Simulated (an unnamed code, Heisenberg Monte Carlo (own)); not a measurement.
# Two sublattices by hand: the ordering temperature of CuNi3

CuNi3 holds two kinds of magnetic site. Work out the mean-field ordering temperature by hand from the computed couplings, and check the program's value.

Calculated with the unnamed code; PBEsol; plane-wave spin-polarised DFT, collinear, PAW, exchange couplings from one run's states; PAW set soft_1.

In doubt: couplings from runs with rigid moments are approximate, which bears on exchange couplings and what follows from them.

### Step 1. Starting point

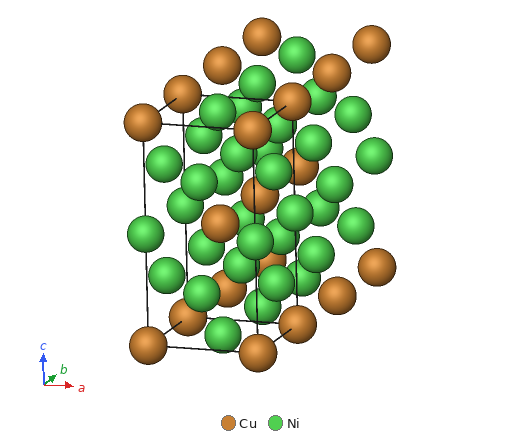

The starting structure, seen slightly off an axis (copper orange, nickel green). 1×3×1 cells are drawn. This picture shows the conventional cell, with its axes. Some periodic images of atoms are drawn too.

### Step 2. The couplings

File input.yaml:

```yaml
crystal:
  lattice:
    - [-1.75621184, 1.75621184, 3.46917857]
    - [1.75621184, -1.75621184, 3.46917857]
    - [1.75621184, 1.75621184, -3.46917857]
  atoms:
    - { symbol: Cu, position: [0.0, 0.0, 0.0] }
    - { symbol: Ni, position: [0.75, 0.25, 0.5], spin: 0.5 }
    - { symbol: Ni, position: [0.25, 0.75, 0.5], spin: 0.5 }
    - { symbol: Ni, position: [0.5, 0.5, 0.0], spin: 0.5 }
magnetization:
  spin_polarized: true
kpoints:
  mp_grid: { grid: [16, 16, 16] }
  band_path:
    path:
      - [0.0, 0.0, 0.0]
      - [0.0, 0.0, 0.5]
      - [0.25, 0.25, 0.25]
      - [0.0, 0.5, 0.0]
      - [0.0, 0.0, 0.0]
      - [0.5, 0.5, -0.5]
      - [0.3140679016, 0.6859320984, -0.3140679016]
    npoints: 11
hamiltonian:
  xc: pbesol
  pseudopotentials: { kind: paw, paw: { folder: soft_1 }, xc_functional: pbe }
scf:
  occupations: { method: fermi_dirac, width: 0.1 }
  lower_state_search: "off"
output:
  write_bands: true
  eigenstates:
    nscf_kmesh: { grid: [16, 16, 16] }
    top_band: c74
    exchange_couplings: { magnetic: [{ species: Ni }] }
checkpoint:
  read: ground.run
```

On the command line:

```bash
$ dft run input.yaml --threads 4 --pin off --max-ram 8192MiB --backend cpu --events-out ev --progress --plain --runs-dir out
```

Numbers of over 12 decimals in the logs are rounded to 6 here.

The log of the run:

```text
[...]
k-point 0 ↑: bands = [... 33 lower, 17.5703, 17.6502, 17.6502, 17.8484, 20.4468, 25.6061, 25.6061, 25.6678, ... 4 higher]
  k-point 1 ↑: bands = [... 33 lower, 17.4302, 17.5274, 17.6247, 17.7960, 20.7712, 24.8464, 24.9388, 25.2717, ... 4 higher]
  k-point 2 ↑: bands = [... 33 lower, 17.3056, 17.4073, 17.5357, 17.6992, 21.5559, 23.6093, 23.7154, 24.7015, ... 4 higher]
  k-point 348 ↓: bands = [... 33 lower, 17.8390, 18.2044, 18.2894, 18.2894, 18.5122, 20.1442, 20.1442, 27.1428, ... 4 higher]
[key lines of the parts left out:]
SCF converged after 2 iterations
Magnetization: 1.4593 μB (37.2297 up, 35.7703 down)
Free energy (F): -24003.678437 eV
Fermi energy:    18.047852 eV
```

Run time: 4.4 min. Hardware: 4 threads of Arm Neoverse V2, shared host; peak memory 2.1 GiB.

No rotation is typed; constrained moments failed or did not fit here, and the run fell back to rigid ones.

This run about the ferromagnetic state, at rigid moments, gave the couplings below, with E = −Σ J_ij e_i·e_j over ordered pairs of unit vectors. The magnetic atoms fall into two kinds: Ni(A) (Ni2 and Ni3) and Ni(B) (Ni4). For one atom of each kind the table lists the shells whose term z × |J| reaches 1 % of the larger total from either end (a cut chosen so that the result stays within 4 % of the full sum); s is +1 for parallel and −1 for opposed moments in this state.

| from | to | distance (Å) | z | s | J (meV) | z s J (meV) |
| --- | --- | --- | --- | --- | --- | --- |
| Ni(A) | Ni(A) | 2.48 | 4 | +1 | 2.38 | 9.52 |
| Ni(A) | Ni(A) | 4.27 | 8 | +1 | 0.226 | 1.81 |
| Ni(A) | Ni(A) | 4.94 | 4 | +1 | 0.113 | 0.452 |
| Ni(A) | Ni(A) | 4.94 | 4 | +1 | 0.218 | 0.872 |
| Ni(A) | Ni(A) | 5.55 | 8 | +1 | 0.0407 | 0.326 |
| Ni(A) | Ni(A) | 6.06 | 8 | +1 | -0.0422 | -0.338 |
| Ni(A) | Ni(A) | 6.55 | 16 | +1 | 0.0574 | 0.918 |
| Ni(A) | Ni(A) | 7.45 | 4 | +1 | -0.123 | -0.492 |
| Ni(A) | Ni(B) | 2.47 | 4 | +1 | 2.8 | 11.2 |
| Ni(A) | Ni(B) | 4.29 | 8 | +1 | 0.239 | 1.91 |
| Ni(A) | Ni(B) | 6.52 | 8 | +1 | 0.0746 | 0.597 |
| Ni(A) | Ni(B) | 6.57 | 8 | +1 | 0.0369 | 0.295 |
| Ni(B) | Ni(A) | 2.47 | 8 | +1 | 2.8 | 22.4 |
| Ni(B) | Ni(A) | 4.29 | 16 | +1 | 0.239 | 3.82 |
| Ni(B) | Ni(A) | 6.52 | 16 | +1 | 0.0746 | 1.19 |
| Ni(B) | Ni(A) | 6.57 | 16 | +1 | 0.0369 | 0.590 |
| Ni(B) | Ni(B) | 4.27 | 8 | +1 | 0.285 | 2.28 |
| Ni(B) | Ni(B) | 4.97 | 4 | +1 | 0.148 | 0.592 |
| Ni(B) | Ni(B) | 6.55 | 16 | +1 | 0.0245 | 0.392 |

### Step 3. The molecular fields

Let m_A and m_B be the thermal means along each atom's own direction. Each pair counts twice, so an atom of kind a feels h_a = 2 Σ_b M_ab m_b, with M_ab the sum of z s J from a to the atoms of kind b. For classical unit spins m_a ≈ h_a/(3 k_BT) near the transition, so order sets in where k_BT = (2/3) λ, with λ the largest eigenvalue of M.

| M (meV) | to Ni(A) | to Ni(B) |
| --- | --- | --- |
| from Ni(A) | 13.07 | 14.00 |
| from Ni(B) | 28.01 | 3.264 |

λ = (M_AA + M_BB)/2 + √[((M_AA − M_BB)/2)² + M_AB M_BA] = 8.165 + √[(4.901)² + 392.2] = 28.6 meV, so T = 2 × 28.57 / (3 × 0.08617) = 221 K. The program, with all shells, gives 228 K.

### Step 4. Outcome

```json
{
 "largest eigenvalue of M": "28.6 meV",
 "mean-field temperature by hand": "221 K",
 "mean-field temperature of the program": "228 K"
}
```

**Reading.** The 2 × 2 matrix gives a mean-field temperature of 221 K, 3.2 % from the program's value. The eigenvector has m_B/m_A = 1.1: just below the transition Ni(B) carries the larger order. With fluctuations the other estimates are 190 K by Tyablikov, 171 K by Monte Carlo (own code), smoothed heat-capacity peak and 191 K by its susceptibility peak.

To bear in mind: On simple test lattices, Monte Carlo cells of this size put the heat-capacity peak about 5 % under the transition. In sibling runs with other settings (strain; 6 of 6 at rigid moments) the mean-field temperature, where this order stays the lowest by its couplings, runs from 193 to 249 K. This exercise is set only for crystals whose listed pairs give the program's mean-field value within 4 %, so that agreement is no test of the method. Temperatures are for classical spins of fixed length. Couplings at rigid moments can miss size and sign. Moments collapsed or turned in other starts, so a Heisenberg model is a rough guide here. The cell is a computed entry of a database, at its computed volume; whether it is the phase that this substance takes at low temperature was not checked, so the results belong to this structure alone. The program's own search for lower states was off in the run that this rests on.

[Logs and program files are shortened in this print: banners, set-up blocks, solver, clock and traceback lines can be left out without a mark of their own.]

[Logs are printed without paths, hosts, clocks, repeated set-up lines and the standing remarks that a program may print on its own settings, such as how far it seeks lower states.]

[Hosts, paths, dates, database ids (printed as entryN), source tags and the programs' standing remarks are cut or masked in the printed files.]

[Where a cell is said to come from a database of computed structures, the database is the Materials Project.]
